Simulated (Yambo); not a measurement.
# RbBr: absorption with the interaction of electron and hole

RbBr, cubic, space group Fm3̄m (No. 225), a = 6.854 Å. Yambo solved the Bethe–Salpeter equation on PBE bands, whose empty ones were raised by 3.14 eV, with 4 filled and 8 empty bands (spin–orbit coupling is included, and each band holds one electron). The dashed curve leaves the interaction of electron and hole out. All lines were widened by a Gaussian of 0.50 eV.

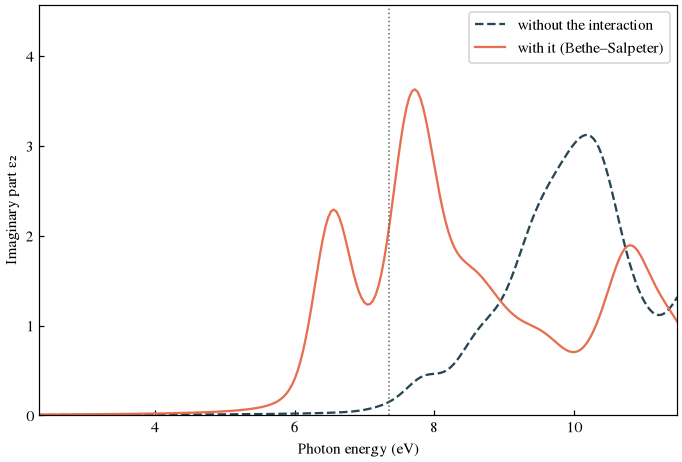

The dotted line marks the smallest vertical gap on the mesh, 7.34 eV. The run's lowest bright exciton lies at 6.53 eV, 0.81 eV below that gap: an electron and a hole bound to each other. The interaction adds strength to the first part of the spectrum.

On a mesh of 8 × 8 × 8 k-points a binding energy isn't settled, but the trend is clear. All energies rest on the gap that was put in, which can be off by over 1 eV. Only the bands nearest the gap take part, so both curves lack strength, most of all at high energy.

Unless a measurement is named, the values are calculated.

Cost of the run (Yambo, BSE, from stored screening, PBE, spin-orbit, RbBr, 2 atoms, k-mesh 8×8×8, cutoff 76 Ry, 8 empty bands): 9.1 min of wall time on 2 MPI ranks × 2 threads of Arm Neoverse V1, shared host. The earlier runs whose files it reads are not counted.
